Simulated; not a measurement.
## VBrO: parallel and opposed starts

Aim: find out whether VBrO carries moments, and which collinear order costs least.

Method: PBEsol with U = 2.56 eV on V d; plane-wave spin-polarised DFT, collinear, default PAW files, self-consistent single point.

**1. The starting structure**

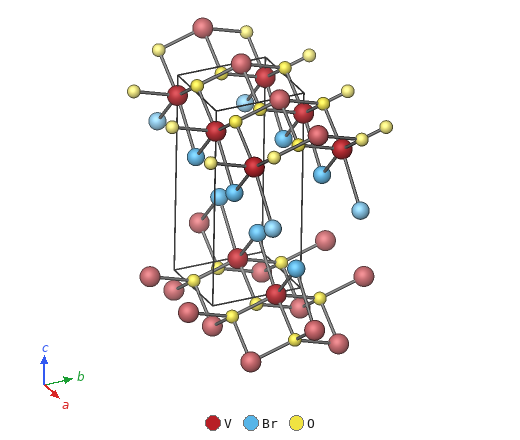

The cell as given, slightly off an axis (vanadium red, bromine blue, oxygen yellow). 2×1×1 cells are drawn. Some periodic images of atoms are drawn too.

**2. Start 1: ferro ++**

The density is converged from the given moments; the state reached depends on that start.

All moments start parallel, the simplest order.

Input file input.yaml:

```yaml
crystal:
  lattice:
    - [3.38, 0.0, 0.0]
    - [0.0, 3.775, 0.0]
    - [0.0, 0.0, 8.425]
  atoms:
    - { symbol: V, position: [0.5, 0.5, 0.104], spin: 2.0 }
    - { symbol: V, position: [0.0, 0.0, 0.896], spin: 2.0 }
    - { symbol: Br, position: [0.0, 0.5, 0.328] }
    - { symbol: Br, position: [0.5, 0.0, 0.672] }
    - { symbol: O, position: [0.0, 0.5, 0.963] }
    - { symbol: O, position: [0.5, 0.0, 0.037] }
magnetization:
  spin_polarized: true
kpoints:
  mp_grid: { grid: [8, 8, 4] }
hamiltonian:
  xc: pbesol
  hubbard:
    sites: [{ species: V, l: d, u_eff: 2.56 }]
    projectors: ortho-atomic
scf:
  occupations: { method: fermi_dirac, width: 0.1 }
checkpoint:
  write: ground.run
  compress: false
  write_wavefunctions: false
  write_every: 100000
```

Run with:

```
dft run input.yaml --threads 4 --pin off --max-ram 8192MiB --backend cpu --events-out ev --progress --plain --runs-dir out
```

Numbers of over 12 decimals in the logs are rounded to 6 here.

The log of the run:

```text
Engine: dft, aarch64-unknown-linux-gnu
Pseudopotentials: kind: paw
Pseudopotential: V, paw, valence charge 13, recommended cutoff 420 eV (normal), V.paw
Pseudopotential: Br, paw, valence charge 7, recommended cutoff 420 eV (normal), Br.paw
Pseudopotential: O, paw, valence charge 6, recommended cutoff 420 eV (normal), O.paw
Functional definition: PBEsol
  exchange = pbesol_x
  correlation = pbesol_c
Crystal: 6 atoms, lattice volume = 107.499 Å³
Basis set: ecut = 420 eV, 2099 PW (Γ)
Bands: 34, of which v1, the nominal top of the filled ones, is band 26 counted from 1 (25 counted from 0)
Symmetry: 8 space group operations
Space group: Pmmn (ITA 59), of the structure as read, at distance tolerance 4.8e-5 Å
Magnetic group: BNS 59.405 (UNI 503), of the structure as read, at distance tolerance 4.8e-5 Å
k-points: 75 of 256
Non-local potential: V, projectors of the file, l = 0: 3, l = 1: 2, l = 2: 3, l = 3: 1
Non-local potential: Br, projectors of the file, l = 0: 2, l = 1: 2, l = 2: 2
Non-local potential: O, projectors of the file, l = 0: 2, l = 1: 2, l = 2: 1
PAW form: soft (Blöchl's): semilocal exchange-correlation on the pseudo side does not see the compensation charge
PAW frozen core: V, regenerated for the run's functional, and the local potential with it (the file was generated under x = pbe(κ = 0.804, μ = 0.219515), c = pbe(β = 0.066725))
PAW frozen core: Br, regenerated for the run's functional, and the local potential with it (the file was generated under x = pbe(κ = 0.804, μ = 0.219515), c = pbe(β = 0.066725))
PAW frozen core: O, regenerated for the run's functional, and the local potential with it (the file was generated under x = pbe(κ = 0.804, μ = 0.219515), c = pbe(β = 0.066725))
PAW one-centre angular grid: V, 590 points (default); XC on 64 Gauss nodes
PAW one-centre angular grid: Br, 110 points (default); XC on 64 Gauss nodes
PAW one-centre angular grid: O, 110 points (default); XC on 64 Gauss nodes
Initial density: superposition of atomic densities (chi_scale 0.1, normalization cell, long waves kept (reshape's long-wave potential 0.07 eV rms))
Starting moments: Σ|m| = 4 μB on 2 of 6 sites
Initial wavefunctions: pseudopotential atomic-orbital guess
Functional: x = pbesol(κ = 0.804, μ = 0.123457), c = pbesol(β = 0.046)
SCF iter   1: F=—  HF=-12366.374745 eV  |F-HF|=—  |Δ(HF+E_count)|=         —  Δρ=6.62e-2 (↑6.62e-2 ↓3.09e-2)  dr2=1.82e1  dr2_m=5.71e-1  M=4.020 μB ∫|m|=5.675 μB  β_m=1.00  ethr=3.10e-3  ⟨swp⟩=6.4  Hψ=21335  notcnv=0
preconditioner: auto → Kerker (q_TF=auto, 2.417 Å⁻¹)  [metal: Δε(μ)=0.008 eV  Ē_g=8.149 eV  σ=0.100 eV  W_gap=0.02  n_scr=26 (ndim 8)  ℏωp=21.5 eV  f_vac=0.034  D(μ)=4.49/eV (n_scr^D=38)]
spin=Collinear: Kerker preconditioning applied to the charge; magnetization (m = ρ↑ − ρ↓) channel mixes plain (no charge-response kernel on spin).
SCF iter   2: F=—  HF=-12365.526814 eV  |F-HF|=—  |Δ(HF+E_count)|=   8.48e-1  Δρ=1.83e-2 (↑1.83e-2 ↓1.51e-2)  dr2=2.35e0  dr2_m=6.91e-2  M=4.000 μB ∫|m|=5.210 μB  β_m=0.30  ethr=3.10e-3  ⟨swp⟩=3.0  Hψ=11678  notcnv=0  defer=9
SCF iter   3: F=—  HF=-12365.703186 eV  |F-HF|=—  |Δ(HF+E_count)|=   1.76e-1  Δρ=1.58e-2 (↑1.58e-2 ↓1.07e-2)  dr2=1.14e0  dr2_m=6.60e-2  M=4.000 μB ∫|m|=5.062 μB  β_m=0.30  ethr=3.10e-3  ⟨swp⟩=2.0  Hψ=6418  notcnv=0  defer=9
SCF iter   4: F=—  HF=-12365.750387 eV  |F-HF|=—  |Δ(HF+E_count)|=   4.72e-2  Δρ=1.08e-2 (↑1.08e-2 ↓6.65e-3)  dr2=1.28e-1  dr2_m=5.85e-2  M=4.000 μB ∫|m|=4.880 μB  β_m=0.30  ethr=2.20e-3  ⟨swp⟩=2.3  Hψ=8223  notcnv=0  defer=95
SCF iter   5: F=—  HF=-12365.865439 eV  |F-HF|=—  |Δ(HF+E_count)|=   1.15e-1  Δρ=8.87e-3 (↑8.87e-3 ↓5.58e-3)  dr2=5.80e-2  dr2_m=4.52e-2  M=4.000 μB ∫|m|=4.818 μB  β_m=0.30  ethr=2.47e-4  ⟨swp⟩=2.2  Hψ=8525  notcnv=0  defer=161
SCF iter   6: F=—  HF=-12365.962591 eV  |F-HF|=—  |Δ(HF+E_count)|=   9.72e-2  Δρ=8.06e-3 (↑8.06e-3 ↓5.45e-3)  dr2=2.86e-2  dr2_m=3.78e-2  M=4.000 μB ∫|m|=4.763 μB  β_m=0.30  ethr=1.12e-4  ⟨swp⟩=2.2  Hψ=7805  notcnv=0  defer=161
SCF iter   7: F=—  HF=-12366.054953 eV  |F-HF|=—  |Δ(HF+E_count)|=   9.24e-2  Δρ=6.13e-3 (↑4.44e-3 ↓6.13e-3)  dr2=2.40e-2  dr2_m=2.46e-2  M=4.000 μB ∫|m|=4.734 μB  β_m=0.30  ethr=5.49e-5  ⟨swp⟩=2.0  Hψ=9897  notcnv=0  defer=161
SCF iter   8: F=—  HF=-12366.127458 eV  |F-HF|=—  |Δ(HF+E_count)|=   7.25e-2  Δρ=7.90e-3 (↑7.90e-3 ↓4.15e-3)  dr2=9.33e-3  dr2_m=3.44e-2  M=4.000 μB ∫|m|=4.641 μB  β_m=0.30  ethr=4.61e-5  ⟨swp⟩=1.1  Hψ=5257  notcnv=0  defer=161
Mixer restart at iter 8: flushing history
spin-set hold released at iteration 8 (site moments contracting): the magnetisation degrees of freedom join the quasi-Newton model from the next iteration; the mixer history was flushed
SCF iter   9: F=—  HF=-12366.211626 eV  |F-HF|=—  |Δ(HF+E_count)|=   8.42e-2  Δρ=9.31e-3 (↑9.31e-3 ↓3.25e-3)  dr2=1.79e-2  dr2_m=3.70e-2  M=4.000 μB ∫|m|=4.563 μB  β_m=0.65  ethr=1.79e-5  ⟨swp⟩=1.9  Hψ=6526  notcnv=0  defer=161
[...]
SCF 1 converged in 18 iterations: F = -12366.465728 eV  dr2 = 1.13e-8
  greatest PAW one-centre occupation: 1.000 electrons in one spin orbital (limit 2), on the V atom at site 1 (counted from 0), in its partial waves of l = 0
Symmetry: 4 space group operations
k-points: 90 of 256
Initial density: read from a saved state, or passed on in memory by an earlier SCF of this step, an earlier step, the calling program or the single point that the run made first
Starting moments: Σ|m| = 4 μB on 2 of 6 sites; this step starts from the density that it was given
Initial wavefunctions: those read from a saved state, or passed on in memory by an earlier step or the calling program
iter 1 solved again at ethr=2.08e-11 eV; its pass at ethr=1.92e-6 eV (dr2=1.08e-8 eV) is discarded
SCF iter   1: F=—  HF=-12366.465728 eV  |F-HF|=—  |Δ(HF+E_count)|=         —  Δρ=1.98e-6 (↑1.98e-6 ↓8.96e-7)  dr2=1.08e-8  dr2_m=8.24e-10  M=4.000 μB ∫|m|=4.206 μB  ethr=2.08e-11  ⟨swp⟩=1.0  Hψ=30565  notcnv=0
preconditioner: auto → Resta (q_TF=auto, 2.417 Å⁻¹)  ε∞=6.2  [insulator: Δε(μ)=1.019 eV  Ē_g=9.393 eV  σ=0.100 eV  W_gap=0.99  n_scr=26 (ndim 8)  ℏωp=21.5 eV  f_vac=0.061  D(μ)=0.03/eV (n_scr^D=0)  ε∞_Penn≈6.2]
spin=Collinear: Resta preconditioning applied to the charge; magnetization (m = ρ↑ − ρ↓) channel mixes plain (no charge-response kernel on spin).
SCF iter   2: F=—  HF=-12366.465738 eV  |F-HF|=—  |Δ(HF+E_count)|=   1.06e-5  Δρ=1.09e-4 (↑1.09e-4 ↓8.67e-5)  dr2=5.45e-5  dr2_m=2.90e-7  M=4.000 μB ∫|m|=4.206 μB  ethr=1.92e-6  ⟨swp⟩=1.0  Hψ=20792  notcnv=0
SCF iter   3: F=—  HF=-12366.465727 eV  |F-HF|=—  |Δ(HF+E_count)|=   1.08e-5  Δρ=1.22e-5 (↑1.22e-5 ↓9.35e-6)  dr2=9.97e-7  dr2_m=1.61e-8  M=4.000 μB ∫|m|=4.207 μB  ethr=1.13e-7  ⟨swp⟩=1.0  Hψ=12960  notcnv=0
SCF iter   4: F=-12366.465728 eV  HF=-12366.465728 eV  |F-HF|=8.80e-9  |Δ(HF+E_count)|=   1.98e-7  Δρ=1.35e-6 (↑1.35e-6 ↓9.22e-7)  dr2=9.38e-9  dr2_m=1.04e-10  M=4.000 μB ∫|m|=4.206 μB  ethr=1.92e-10  ⟨swp⟩=1.0  Hψ=12960  notcnv=0
an SCF along what the orbitals of the run's state read of its open shells (or to have them read: on a GPU, or by another smearing), with 4 of the crystal's symmetry operations given up (90 k-points in place of 75), reached no lower state that the run goes on to. This is no proof of a minimum
k-points: 75 of 256 (time reversal used)
iter 1 solved again at ethr=2.08e-11 eV; its pass at ethr=1.92e-6 eV (dr2=1.08e-8 eV) is discarded
SCF iter   1: F=—  HF=-12366.465728 eV  |F-HF|=—  |Δ(HF+E_count)|=         —  Δρ=1.98e-6 (↑1.98e-6 ↓8.96e-7)  dr2=1.08e-8  dr2_m=8.24e-10  M=4.000 μB ∫|m|=4.206 μB  ethr=2.08e-11  ⟨swp⟩=1.0  Hψ=25448  notcnv=0
spin=Collinear: Resta preconditioning applied to the charge; magnetization (m = ρ↑ − ρ↓) channel mixes plain (no charge-response kernel on spin).
SCF iter   2: F=—  HF=-12366.465736 eV  |F-HF|=—  |Δ(HF+E_count)|=   8.35e-6  Δρ=1.00e-4 (↑1.00e-4 ↓8.13e-5)  dr2=4.72e-5  dr2_m=2.37e-7  M=4.000 μB ∫|m|=4.206 μB  ethr=1.92e-6  ⟨swp⟩=1.0  Hψ=17265  notcnv=0
SCF iter   3: F=—  HF=-12366.465727 eV  |F-HF|=—  |Δ(HF+E_count)|=   8.49e-6  Δρ=1.58e-5 (↑1.58e-5 ↓1.16e-5)  dr2=1.28e-6  dr2_m=2.07e-8  M=4.000 μB ∫|m|=4.207 μB  ethr=9.76e-8  ⟨swp⟩=1.0  Hψ=10800  notcnv=0
SCF iter   4: F=-12366.465728 eV  HF=-12366.465728 eV  |F-HF|=1.02e-8  |Δ(HF+E_count)|=   1.50e-7  Δρ=1.81e-6 (↑1.81e-6 ↓1.22e-6)  dr2=1.10e-8  dr2_m=1.94e-10  M=4.000 μB ∫|m|=4.206 μB  ethr=1.92e-10  ⟨swp⟩=1.0  Hψ=10800  notcnv=0
an SCF along what the orbitals of the run's state read of its open shells (or to have them read: on a GPU, or by another smearing), with 4 of the crystal's symmetry operations given up, reached no lower state that the run goes on to. This is no proof of a minimum
SCF converged after 18 iterations
Magnetization: 4.0000 μB (28.0000 up, 24.0000 down)
Absolute magnetization: 4.2059 μB (∫|ρ↑−ρ↓|, with the PAW one-centre terms)
Spin contamination: 0.0325 ħ² per cell (⟨S²⟩ above its minimum at these occupations)
Per-site moments (μB) at R_I (Å): [(1.532208, 0.812666), (1.532208, 0.812666), (-0.021305, 1.044987), (-0.021305, 1.044987), (-0.011961, 0.812666), (-0.011961, 0.812666)]
Free energy (F): -12366.465728 eV
Harris-Foulkes:  -12366.465728 eV  (|F-HF|=3.78e-9)
Internal energy: -12366.463315 eV  (E = F + TS)
E sigma→0 (E₀):  -12366.464521 eV
Entropy (-TS):   -0.002412 eV (-0.402 meV/atom)
Fermi energy:    7.174355 eV
--- Per-component energies (eV) ---
  E_band       = -586.804094
  E_kinetic    = 1284.553303
  E_local      = -7069.619276  (includes V_loc(G=0)·N_el)
  E_nonlocal   = 152.978150
  E_hartree    = 3129.067304
  E_xc         = -925.298620
  E_vxc        = -721.109333  (∫ρ·V_xc dr)
  E_hubbard    = 2.883778  (on-site DFT+U / exact-exchange correction)
  E_vhub       = -2.874745  (the Hubbard potential's part of the band-sum identity)
  E_paw        = -6884.195777  (= ΣΔE_a)
  E_vpaw       = -488.872420  (= ΣTr[D̂ρ^β])
  E_aug_tail   = 0.005497  (compensation charges beyond the density's cutoff)
  E_ewald      = -2057.392150
  E_core_change = 0.554475  (= ΣΔE_core)
  E_smearing   = -0.002412  (= −TS)
  E_closure    = 0.000000  (closes the sum)
  Σ components = -12366.465728   (vs F -12366.465728, Δ=0.00e0)
Occupation matrices written to <dir>
```

Wall time 1.9 min (4 threads of Arm Neoverse V1, shared host); peak memory 2.1 GiB; 7.3 min of CPU time.

Site moment by atom:

```tsv
atom	site moment (μB)
V1	1.53
V2	1.53
Br3	-0.02
Br4	-0.02
O5	-0.01
O6	-0.01
```

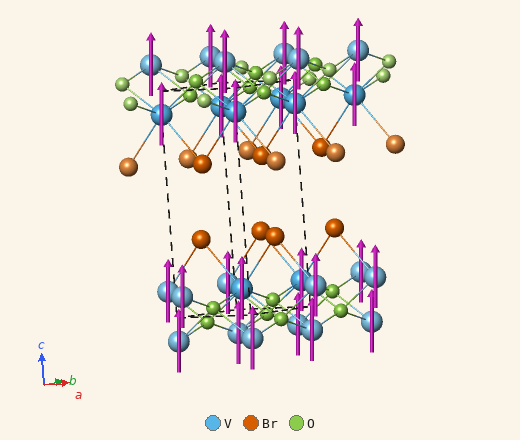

Site moment as arrows, the longest 1.53 μB. Up and down stand for the sign. Arrows give size and sign along the axis of quantisation, drawn up and down the page. 1×2×1 cells are drawn. Some periodic images of atoms are drawn too.

The run ends ferromagnetic, with moments up to 1.53 μB.

**3. Run 2 (antiferro +−)**

Now an order with opposed moments, at the same cutoff and smearing.

The shells start from the occupation matrices of the lowest run so far, in the hope that the orders share one orbital state.

Input file input.yaml:

```yaml
crystal:
  lattice:
    - [3.38, 0.0, 0.0]
    - [0.0, 3.775, 0.0]
    - [0.0, 0.0, 8.425]
  atoms:
    - { symbol: V, position: [0.5, 0.5, 0.104], spin: 2.0 }
    - { symbol: V, position: [0.0, 0.0, 0.896], spin: -2.0 }
    - { symbol: Br, position: [0.0, 0.5, 0.328] }
    - { symbol: Br, position: [0.5, 0.0, 0.672] }
    - { symbol: O, position: [0.0, 0.5, 0.963] }
    - { symbol: O, position: [0.5, 0.0, 0.037] }
magnetization:
  spin_polarized: true
kpoints:
  mp_grid: { grid: [8, 8, 4] }
hamiltonian:
  xc: pbesol
  hubbard:
    occupation_matrices:
      a0_more:
        matrix:
          - [0.9302, 0.0, 0.0, -0.1925, 0.0]
          - [0.0, 0.2955, 0.0, 0.0, 0.0]
          - [0.0, 0.0, 0.1576, 0.0, 0.0]
          - [-0.1925, 0.0, 0.0, 0.3181, 0.0]
          - [0.0, 0.0, 0.0, 0.0, 0.991]
      a0_less:
        matrix:
          - [0.0976, 0.0, 0.0, 0.0531, 0.0]
          - [0.0, 0.216, 0.0, 0.0, 0.0]
          - [0.0, 0.0, 0.1071, 0.0, 0.0]
          - [0.0531, 0.0, 0.0, 0.1893, 0.0]
          - [0.0, 0.0, 0.0, 0.0, 0.0733]
      a1_more:
        matrix:
          - [0.9302, 0.0, 0.0, -0.1925, 0.0]
          - [0.0, 0.2955, 0.0, 0.0, 0.0]
          - [0.0, 0.0, 0.1576, 0.0, 0.0]
          - [-0.1925, 0.0, 0.0, 0.3181, 0.0]
          - [0.0, 0.0, 0.0, 0.0, 0.991]
      a1_less:
        matrix:
          - [0.0976, 0.0, 0.0, 0.0531, 0.0]
          - [0.0, 0.216, 0.0, 0.0, 0.0]
          - [0.0, 0.0, 0.1071, 0.0, 0.0]
          - [0.0531, 0.0, 0.0, 0.1893, 0.0]
          - [0.0, 0.0, 0.0, 0.0, 0.0733]
    sites:
      - { site: 0, l: d, u_eff: 2.56, starting_ns: [{ spin: up, occupation_matrix: a0_more }, { spin: down, occupation_matrix: a0_less }] }
      - { site: 1, l: d, u_eff: 2.56, starting_ns: [{ spin: up, occupation_matrix: a1_less }, { spin: down, occupation_matrix: a1_more }] }
    projectors: ortho-atomic
scf:
  occupations: { method: fermi_dirac, width: 0.1 }
  lower_state_search: "off"
checkpoint:
  write: ground.run
  compress: false
  write_wavefunctions: false
  write_every: 100000
```

The log of the run:

```text
[...]
Crystal: 6 atoms, lattice volume = 107.499 Å³
Basis set: ecut = 420 eV, 2099 PW (Γ)
Bands: 34, of which v1, the nominal top of the filled ones, is band 26 counted from 1 (25 counted from 0)
Symmetry: 4 space group operations
[...]
k-points: 75 of 256 (time reversal used)
[...]
Starting moments: Σ|m| = 4 μB on 2 of 6 sites
Starting magnetic order: antiferromagnet; an inversion exchanges its spin sublattices: spin-degenerate at every k-point
[...]
SCF iter   1: F=—  HF=-12366.973275 eV  |F-HF|=—  |Δ(HF+E_count)|=         —  Δρ=4.63e-2 (↑4.63e-2 ↓4.63e-2)  dr2=1.28e1  dr2_m=5.32e-1  M=0.000 μB ∫|m|=4.736 μB  β_m=1.00  ethr=3.10e-3  ⟨swp⟩=6.4  Hψ=21782  notcnv=0
[...]
SCF iter  14: F=-12366.448129 eV  HF=-12366.448128 eV  |F-HF|=3.54e-8  |Δ(HF+E_count)|=   1.77e-7  Δρ=4.65e-6 (↑4.62e-6 ↓4.65e-6)  dr2=4.32e-8  dr2_m=1.06e-8  M=0.000 μB ∫|m|=4.128 μB  ethr=1.92e-10  ⟨swp⟩=1.5  Hψ=15242  notcnv=0
SCF 1 converged in 14 iterations: F = -12366.448129 eV  dr2 = 4.32e-8
[...]
SCF converged after 14 iterations
Magnetization: 0.0000 μB (26.0000 up, 26.0000 down)
Absolute magnetization: 4.1335 μB (∫|ρ↑−ρ↓|, with the PAW one-centre terms)
[...]
Per-site moments (μB) at R_I (Å): [(1.497616, 0.812666), (-1.497618, 0.812666), (-0.019958, 1.044987), (0.019958, 1.044987), (0.00934502, 0.812666), (-0.00934546, 0.812666)]
Free energy (F): -12366.448129 eV
[...]
Internal energy: -12366.446792 eV  (E = F + TS)
E sigma→0 (E₀):  -12366.447460 eV
Entropy (-TS):   -0.001336 eV (-0.223 meV/atom)
Fermi energy:    7.168159 eV
[...]
--- Specified on-site occupations, and those of the state reported ---
  electrons in the specified blocks: 6.7514 specified, 6.7447 found
  site 0 (l=d) ↑: largest change of an orbital's occupation 0.0156; electrons 2.6924 specified, 2.6676 found; spectral distance 0.0198
  site 1 (l=d) ↓: largest change of an orbital's occupation 0.0156; electrons 2.6924 specified, 2.6676 found; spectral distance 0.0198
[...]
Occupation matrices written to <dir>
```

The job ended after 23 s (4 threads; peak memory 0.86 GiB; 89 s of CPU time).

Site moment by atom:

```tsv
atom	site moment (μB)
V1	1.50
V2	-1.50
Br3	-0.02
Br4	0.02
O5	0.01
O6	-0.01
```

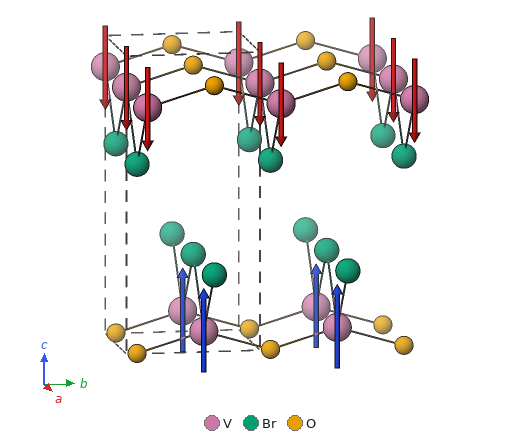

Site moment as arrows, the longest 1.50 μB. Up and down stand for the sign. Arrows give size and sign along the axis of quantisation, drawn up and down the page. The two directions have two colours. 2×2×1 cells are drawn. Some periodic images of atoms are drawn too.

The run ends antiferromagnetic, with moments up to 1.50 μB, 2.93 meV an atom above the first run in free energy.

(Continued in part 2 of 3.)

[Logs and program files are shortened in this print: banners, set-up blocks, solver, clock and traceback lines can be left out without a mark of their own.]

[Logs are printed without paths, hosts, clocks, repeated set-up lines and the standing remarks that a program may print on its own settings, such as how far it seeks lower states.]

[Hosts, paths, dates, database ids (printed as entryN), source tags and the programs' standing remarks are cut or masked in the printed files.]

[Where a cell is said to come from a database of computed structures, the database is the Materials Project.]
